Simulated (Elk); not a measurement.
**CmIr2: which magnetic order is lowest**

Wanted: the moments of CmIr2 and the energy of each order that was tried.

Main program and level: Elk 11.2.3 (patched build); PBE; all-electron APW+lo, Dirac cores, scalar-relativistic bands.

## 1. Starting point

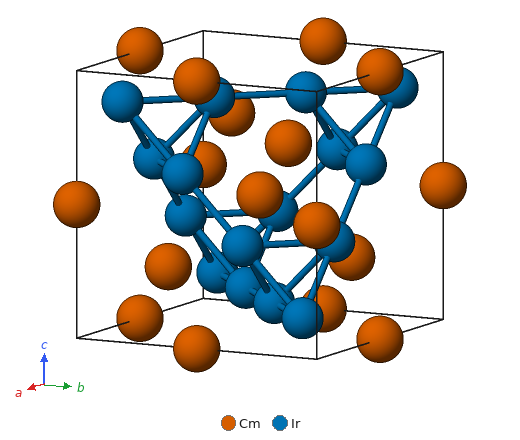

Start, viewed from a free direction; curium orange, iridium blue. This picture shows the conventional cell, with its axes. Some periodic images of atoms are drawn too.

As a file:

```cif
data_structure
_symmetry_space_group_name_H-M 'Fd-3m:1'
_symmetry_Int_Tables_number 227
_cell_length_a 7.5610
_cell_length_b 7.5610
_cell_length_c 7.5610
_cell_angle_alpha 90.000
_cell_angle_beta 90.000
_cell_angle_gamma 90.000
_cell_volume 432.25
loop_
_atom_site_label
_atom_site_type_symbol
_atom_site_symmetry_multiplicity
_atom_site_Wyckoff_symbol
_atom_site_fract_x
_atom_site_fract_y
_atom_site_fract_z
_atom_site_occupancy
Cm1 Cm 8 b 0.00000 0.00000 0.50000 1
Ir1 Ir 16 c 0.12500 0.12500 0.12500 1
```

## 2. Start 1: ferro ++

The parallel start comes first: it fits the smallest cell, keeps the most symmetry and shows whether parallel moments form.

The last three numbers of an atom's line are a seed field in its sphere. It points against the wanted moment and shrinks by the factor reducebf each loop.

Input file elk.in:

```
tasks
  0

xctype
  20

rgkmax
  7.0

nempty
  8

swidth
  0.001

reducebf
  0.7

epsengy
  1e-05

maxscl
  150

lmaxi
  3

spinpol
  .true.

sppath
  './'

avec
  0.00000000000 7.14410961415 7.14410961415
  7.14410961415 0.00000000000 7.14410961415
  7.14410961415 7.14410961415 0.00000000000

atoms
  2
  'Cm.in'
  2
  0.0000000000 0.0000000000 0.0000000000   0.000000 0.000000 -0.750000
  0.2500000000 0.2500000000 0.2500000000   0.000000 0.000000 -0.750000
  'Ir.in'
  4
  0.6250000000 0.6250000000 0.6250000000   0.000000 0.000000 0.000000
  0.1250000000 0.6250000000 0.6250000000   0.000000 0.000000 0.000000
  0.6250000000 0.6250000000 0.1250000000   0.000000 0.000000 0.000000
  0.6250000000 0.1250000000 0.6250000000   0.000000 0.000000 0.000000

ngridk
  6 6 6
```

Started as:

```sh
$ OMP_NUM_THREADS=4 elk
```

Numbers of over 12 decimals in the logs are rounded to 6 here.

Output:

```text
Warning(init1): few empty states an atom for a second variation :    8.000000000
 they are its basis, with spin, DFT+U, afieldc (12 by default), in Hartree-Fock and RDMFT; 30 and more for pressures
Warning(gndstate): core states of species 2 leak from the muffin-tin :   0.1123824167E-02

--- INFO.OUT ---
┌─────────────────────────┐
│ Elk code version 11.2.3 │
└─────────────────────────┘

All units are atomic (Hartree, Bohr, etc.)

┌─────────────────────────────────────────────────┐
│ Ground-state run starting from atomic densities │
└─────────────────────────────────────────────────┘

Lattice vectors :
   0.000000000       7.144109614       7.144109614
   7.144109614       0.000000000       7.144109614
   7.144109614       7.144109614       0.000000000

Reciprocal lattice vectors :
 -0.4397458638      0.4397458638      0.4397458638
  0.4397458638     -0.4397458638      0.4397458638
  0.4397458638      0.4397458638     -0.4397458638

Unit cell volume      :    729.2464506
Brillouin zone volume :   0.3401459318

Muffin-tin inner radius fraction :   0.1000000000E-01

Nuclei treated as point charges

Species : 1 (Cm)
 parameters loaded from : Cm.in
 name : curium
 nuclear charge    :   -96.00000000
 electronic charge :    96.00000000
 atomic mass :    450253.4561
 muffin-tin radius :    3.000000000
 number of radial points in muffin-tin :   1593
 inner part over the whole radius :   0.9921970442E-02
 number on inner part of muffin-tin    :   1148
 approximate nuclear radius :   0.1109296213E-03
 number of mesh points to nuclear radius :    609
 atomic positions (lattice), magnetic fields (Cartesian) :
  1 :   0.37500000  0.37500000  0.37500000    0.00000000  0.00000000 -0.75000000
  2 :  -0.37500000 -0.37500000 -0.37500000    0.00000000  0.00000000 -0.75000000

Species : 2 (Ir)
 parameters loaded from : Ir.in
 name : iridium
 nuclear charge    :   -77.00000000
 electronic charge :    77.00000000
 atomic mass :    350390.1562
 muffin-tin radius :    2.500824177
 number of radial points in muffin-tin :   1393
 inner part over the whole radius :   0.9934736914E-02
 number on inner part of muffin-tin    :    997
 approximate nuclear radius :   0.1024342351E-03
 number of mesh points to nuclear radius :    525
 atomic positions (lattice), magnetic fields (Cartesian) :
  1 :   0.00000000  0.00000000  0.00000000    0.00000000  0.00000000  0.00000000
  2 :   0.50000000  0.00000000  0.00000000    0.00000000  0.00000000  0.00000000
  3 :   0.00000000  0.00000000  0.50000000    0.00000000  0.00000000  0.00000000
  4 :   0.00000000  0.50000000  0.00000000    0.00000000  0.00000000  0.00000000

Total number of atoms per unit cell :    6
Total muffin-tin volume :    488.2530670
 ratio of muffin-tin to unit cell volume :   0.6695309475

Spin treatment :
 spin-polarised
 global magnetic field (Cartesian) :    0.000000000       0.000000000       0.000000000
 collinear magnetisation in z-direction

Number of Bravais lattice symmetries :   48
Number of crystal symmetries         :   48
Crystal has inversion symmetry
Real symmetric eigensolver will be used

k-point grid :      6     6     6
k-point offset :    0.000000000       0.000000000       0.000000000
k-point set is reduced with full crystal symmetry group
Total number of k-points :       16

Muffin-tin radius times maximum |G+k| :    7.000000000
 using average radius
Maximum |G+k| for APW functions       :    2.624459245
Maximum (1/2)|G+k|²                   :    3.443893165
Maximum |G| for potential and density :    12.00000000
Constant for pseudocharge density :    9
 order of it for each species :   16  16
 order of it for pair densities of each species (exact exchange by exxq0 0: 16) :   12   8
Radial integration step length :    1

G-vector grid sizes :     40    40    40
Number of G-vectors :    21331

Maximum angular momentum used for
 APW functions            :    8
 outer part of muffin-tin :    6
 inner part of muffin-tin :    3

Total nuclear charge    :   -500.0000000
Total core charge       :    348.0000000
Total valence charge    :    152.0000000
Total excess charge     :    0.000000000
Total electronic charge :    500.0000000

Effective Wigner radius, rₛ :   0.7035126378

Number of empty states         :     48
Total number of valence states :    250
Total number of core states    :    348

Third-order local-orbitals added for an l without core states : T
Total number of local-orbitals :    206

Exchange-correlation functional :     20     0     0
 Perdew-Burke-Ernzerhof, Phys. Rev. Lett. 77, 3865 (1996)
 gradient requirement :    1
 generalised gradient approximation (GGA)

Smearing type :    3
 Fermi-Dirac
Smearing width :   0.1000000000E-02
Effective electronic temperature (K) :    315.7750248

Mixing type :    3
 Broyden mixing, J. Phys. A: Math. Gen. 17, L317 (1984)

Kohn-Sham potential initialised from atomic data

┌──────────────────────────────┐
│ Self-consistent loop started │
└──────────────────────────────┘

┌─────────────────┐
│ Loop number : 1 │
└─────────────────┘

Energies :
 Fermi                       :     0.242749
 sum of occupied eigenvalues :     -83611.879602771
 electron kinetic            :      160384.14880112
 core electron kinetic       :      156954.53134546
 Coulomb                     :     -292118.22507516
 Coulomb potential           :     -240804.08678480
 nuclear-nuclear             :     -12181.124704563
 electron-nuclear            :     -319367.93057016
 Hartree                     :      39430.830199566
 Madelung                    :     -171716.18168276
 xc potential                :     -3191.1156551692
 xc effective B-field        :    -0.913044
 external B-field            :      0.000000
 exchange                    :     -2402.3710238446
 correlation                 :     -31.114314887838
 electron entropic           :    -0.53687330871283E-03
 total energy                :     -134167.56214965
 (external B-field energy excluded from total)

Density of states at Fermi energy :    164.3575291
 (states/Hartree/unit cell)

Estimated indirect band gap :   0.7319746440E-03
 from k-point 9 to k-point 4
Estimated direct band gap   :   0.3308544289E-02
 at k-point 4

Charges :
 core                        :    348.0000000
 valence                     :    152.0000000
 interstitial                :    9.223391897
 muffin-tins (core leakage)
  species : 1 (Cm)
   atom 1                    :    94.18755270     (  0.3880600877E-04)
   atom 2                    :    94.18755270     (  0.3880600877E-04)
  species : 2 (Ir)
   atom 1                    :    75.60037568     (  0.1203341822E-02)
   atom 2                    :    75.60037568     (  0.1203341822E-02)
[...]
┌─────────────────┐
│ Loop number : 2 │
└─────────────────┘

Energies :
 Fermi                       :     0.244081
 sum of occupied eigenvalues :     -83611.800668538
 electron kinetic            :      160337.70475996
 core electron kinetic       :      156911.68474215
 Coulomb                     :     -292119.35299382
 Coulomb potential           :     -240802.80721899
 nuclear-nuclear             :     -12181.124704563
 electron-nuclear            :     -319371.45565008
 Hartree                     :      39433.227360823
 Madelung                    :     -171717.94938432
 xc potential                :     -3145.9881188458
 xc effective B-field        :    -0.917310
 external B-field            :      0.000000
 exchange                    :     -2402.4261148718
 correlation                 :     -31.114620316273
 electron entropic           :    -0.52523255431675E-03
 total energy                :     -134215.18949428
 (external B-field energy excluded from total)

Density of states at Fermi energy :    162.3098276
 (states/Hartree/unit cell)

Estimated indirect band gap :   0.8462016804E-03
 from k-point 9 to k-point 4
Estimated direct band gap   :   0.8864075308E-03
 at k-point 9

Charges :
 core                        :    348.0000000
 valence                     :    152.0000000
 interstitial                :    9.214395256
 muffin-tins (core leakage)
  species : 1 (Cm)
   atom 1                    :    94.21260498     (  0.3868017521E-04)
   atom 2                    :    94.21260498     (  0.3868017521E-04)
  species : 2 (Ir)
   atom 1                    :    75.59009869     (  0.1202276613E-02)
   atom 2                    :    75.59009869     (  0.1202276613E-02)
   atom 3                    :    75.59009869     (  0.1202276613E-02)
   atom 4                    :    75.59009869     (  0.1202276613E-02)
 total in muffin-tins        :    490.7856047
 total calculated charge     :    499.9899803
 total charge                :    500.0000000
 error                       :   0.1001970440E-01

Moments :
 interstitial                :   0.3698145973
 muffin-tins
  species : 1 (Cm)
   atom 1                    :    6.674551492
   atom 2                    :    6.674551492
  species : 2 (Ir)
   atom 1                    :  -0.2452268003E-01
   atom 2                    :  -0.2452268003E-01
   atom 3                    :  -0.2452268003E-01
   atom 4                    :  -0.2452268003E-01
 total in muffin-tins        :    13.25101226
 total moment                :    13.62082686

RMS change in Kohn-Sham potential (target) :    8.485498194     (  0.1000000000E-05)
Absolute change in total energy (target)   :    47.62734463     (  0.1000000000E-04)

[... loops 3 to 24 left out ...]

┌──────────────────┐
│ Loop number : 25 │
└──────────────────┘

Energies :
 Fermi                       :     0.422266
 sum of occupied eigenvalues :     -83542.760992920
 electron kinetic            :      160415.38057387
 core electron kinetic       :      156959.36231473
 Coulomb                     :     -292146.00481800
 Coulomb potential           :     -240771.16506889
 nuclear-nuclear             :     -12181.124704563
 electron-nuclear            :     -319457.35703509
 Hartree                     :      39492.476921658
 Madelung                    :     -171760.42228355
 xc potential                :     -3186.0199428949
 xc effective B-field        :    -0.956548
 external B-field            :      0.000000
 exchange                    :     -2403.8511712872
 correlation                 :     -31.119087222271
 electron entropic           :    -0.41284140728057E-03
 total energy                :     -134165.59491548
 (external B-field energy excluded from total)

Density of states at Fermi energy :    124.8152643
 (states/Hartree/unit cell)

Estimated indirect band gap :   0.9815547892E-03
 from k-point 8 to k-point 16
Estimated direct band gap   :   0.4039810391E-02
 at k-point 9

Charges :
 core                        :    348.0000000
 valence                     :    152.0000000
 interstitial                :    8.780269910
 muffin-tins (core leakage)
  species : 1 (Cm)
   atom 1                    :    94.55833426     (  0.3620056290E-04)
   atom 2                    :    94.55833426     (  0.3620056290E-04)
  species : 2 (Ir)
   atom 1                    :    75.52576539     (  0.1123824198E-02)
   atom 2                    :    75.52576539     (  0.1123824198E-02)
   atom 3                    :    75.52576539     (  0.1123824198E-02)
   atom 4                    :    75.52576539     (  0.1123824198E-02)
 total in muffin-tins        :    491.2197301
 total calculated charge     :    499.9904416
 total charge                :    500.0000000
 error                       :   0.9558430759E-02

Moments :
 interstitial                :   0.3432068774
 muffin-tins
  species : 1 (Cm)
   atom 1                    :    6.821348385
   atom 2                    :    6.821348385
  species : 2 (Ir)
   atom 1                    :  -0.4192737103E-01
   atom 2                    :  -0.4192737103E-01
   atom 3                    :  -0.4192737103E-01
   atom 4                    :  -0.4192737103E-01
 total in muffin-tins        :    13.47498729
 total moment                :    13.81819416

RMS change in Kohn-Sham potential (target) :   0.1675904339E-06 (  0.1000000000E-05)
Absolute change in total energy (target)   :   0.4742585588E-05 (  0.1000000000E-04)

Convergence targets achieved

┌──────────────────┐
│ Loop number : 26 │
└──────────────────┘

Energies :
 Fermi                       :     0.422266
 sum of occupied eigenvalues :     -83542.760985418
 electron kinetic            :      160415.38056643
 core electron kinetic       :      156959.36230946
 Coulomb                     :     -292146.00482021
 Coulomb potential           :     -240771.16503392
 nuclear-nuclear             :     -12181.124704563
 electron-nuclear            :     -319457.35707334
 Hartree                     :      39492.476957693
 Madelung                    :     -171760.42230325
 xc potential                :     -3186.0199653462
 xc effective B-field        :    -0.956546
 external B-field            :      0.000000
 exchange                    :     -2403.8511709189
 correlation                 :     -31.119087390258
 electron entropic           :    -0.41284620153899E-03
 total energy                :     -134165.59492493
 (external B-field energy excluded from total)

Density of states at Fermi energy :    124.8170584
 (states/Hartree/unit cell)

Estimated indirect band gap :   0.9815566939E-03
 from k-point 8 to k-point 16
Estimated direct band gap   :   0.4039798198E-02
 at k-point 9

Charges :
 core                        :    348.0000000
 valence                     :    152.0000000
 interstitial                :    8.780269658
 muffin-tins (core leakage)
  species : 1 (Cm)
   atom 1                    :    94.55833443     (  0.3620057420E-04)
   atom 2                    :    94.55833443     (  0.3620057420E-04)
  species : 2 (Ir)
   atom 1                    :    75.52576537     (  0.1123824167E-02)
   atom 2                    :    75.52576537     (  0.1123824167E-02)
   atom 3                    :    75.52576537     (  0.1123824167E-02)
   atom 4                    :    75.52576537     (  0.1123824167E-02)
 total in muffin-tins        :    491.2197303
 total calculated charge     :    499.9904416
 total charge                :    500.0000000
 error                       :   0.9558430717E-02

Moments :
 interstitial                :   0.3431965782
 muffin-tins
  species : 1 (Cm)
   atom 1                    :    6.821337093
   atom 2                    :    6.821337093
  species : 2 (Ir)
   atom 1                    :  -0.4191744186E-01
   atom 2                    :  -0.4191744186E-01
   atom 3                    :  -0.4191744186E-01
   atom 4                    :  -0.4191744186E-01
 total in muffin-tins        :    13.47500442
 total moment                :    13.81820100

┌──────────────────────────────┐
│ Self-consistent loop stopped │
└──────────────────────────────┘

Warning : core states of species 2 leak from the muffin-tin :   0.1123824167E-02

Wrote STATE.OUT
```

Run time: 6.9 min. Hardware: 4 threads of Arm Neoverse V2, shared host; peak memory 1 GiB.

Spin moment in the muffin-tin sphere by atom:

```csv
atom,spin moment in the muffin-tin sphere (μB)
Cm1,6.82
Cm2,6.82
Ir3,-0.04
Ir4,-0.04
Ir5,-0.04
Ir6,-0.04
```

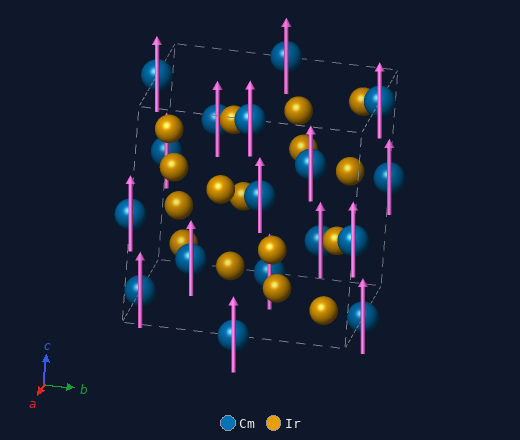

Spin moment in the muffin-tin sphere as arrows, the longest 6.82 μB. Up and down stand for the sign. Arrows give size and sign along the axis of quantisation, drawn up and down the page. Some periodic images of atoms are drawn too.

Numbers from this step:

- density of states at the Fermi level: 4.587 states/eV/cell
- moment between the spheres: 0.3432 μB
- magnetization: 13.82 μB
- final state: ferromagnetic

After 26 cycles the largest moment stands at 6.82 μB.

(Continued in part 2 of 2.)

[Logs and program files are shortened in this print: banners, set-up blocks, solver, clock and traceback lines can be left out without a mark of their own.]

[Logs are printed without paths, hosts, clocks, repeated set-up lines and the standing remarks that a program may print on its own settings, such as how far it seeks lower states.]

[Hosts, paths, dates, database ids (printed as entryN), source tags and the programs' standing remarks are cut or masked in the printed files.]

[Where a cell is said to come from a database of computed structures, the database is the Materials Project.]
